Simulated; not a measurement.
# Formation energy of V_Cl in SrCl₂

A Cl vacancy (V_Cl) in SrCl₂ (Fm3̄m), in a supercell of 48 atoms. The total energies were computed with PBE. Zero on the horizontal axis is the valence edge.

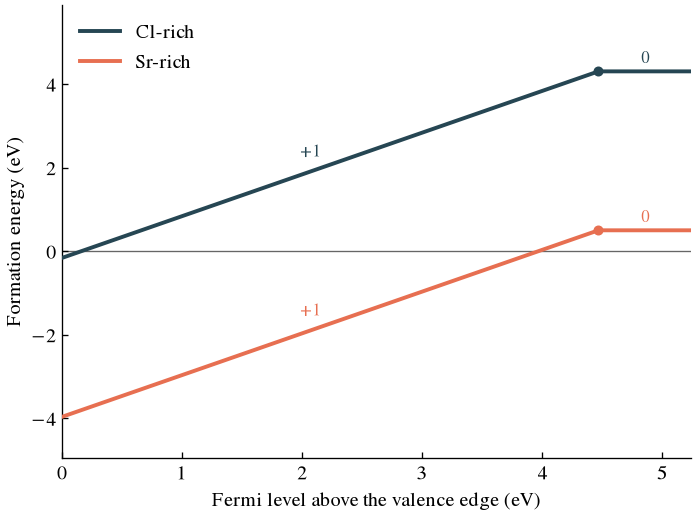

As the Fermi level rises through the gap, the lowest state goes +1 → 0. The transition level is ε(+1/0) = 4.47 eV above the valence edge. Going from Cl-rich to Sr-rich conditions lowers all formation energies by 3.80 eV and leaves the transition levels where they are. Under Cl-rich and Sr-rich conditions the energy falls below zero for some positions of the Fermi level, where the crystal would take up the defect by itself. Each limit is set by that element alone; where another compound of these elements is stable, the true range is narrower. Charge states from +1 to 0 were run. PBE gives a gap of 5.24 eV, probably less than the measured one, and it can misplace deep levels by an eV or more.

Measured cost of this study's runs, whether or not they are used above, all on 4 threads of Intel Xeon 6975P-C (Granite Rapids), shared host:

| run | level | formula | atoms | charge | k-mesh | cutoff | runs | wall time |
| --- | --- | --- | --- | --- | --- | --- | --- | --- |
| DFPT phonons | PBE | SrCl2 | 3 | 0 | 6×6×6 | 420 eV | 1 | 4.6 s |
| SCF | PBE | SrCl2 | 3 | 0 | 7×7×7 | 420 eV | 1 | 0.28 s |
| SCF | PBE | SrCl2 | 48 | 0 | 1×1×1 | 420 eV | 3 | 2.7 to 5.4 s each |
| relaxation of atoms | PBE | SrCl2 | 48 | 0 | 1×1×1 | 420 eV | 2 | 3 to 10 s each |
| relaxation of atoms | PBE | Sr16Cl31 | 47 | +1 | 1×1×1 | 420 eV | 1 | 16 s |
| relaxation of atoms | PBE, spin-polarised | Sr16Cl31 | 47 | 0 | 1×1×1 | 420 eV | 1 | 25 s |
| SCF, from a saved state | PBE | Sr16Cl31 | 47 | +1 | 1×1×1 | 420 eV | 1 | 3.5 s |
| SCF, from a saved state | PBE, spin-polarised | Sr16Cl31 | 47 | 0 | 1×1×1 | 420 eV | 1 | 10 s |
| SCF and fields at the nuclei, from a saved state | PBE, spin-polarised | Sr16Cl31 | 47 | 0 | 1×1×1 | 420 eV | 1 | 10 s |
| SCF and bands | PBE | SrCl2 | 3 | 0 | 7×7×7 | 420 eV | 1 | 0.76 s |
| place-levels (post-processing) | PBE | Sr16Cl31 | 47 | 0 | – | – | 1 | 0.14 s |

Each time is that of one step. Some steps read the files of earlier runs, which need not all be listed here.
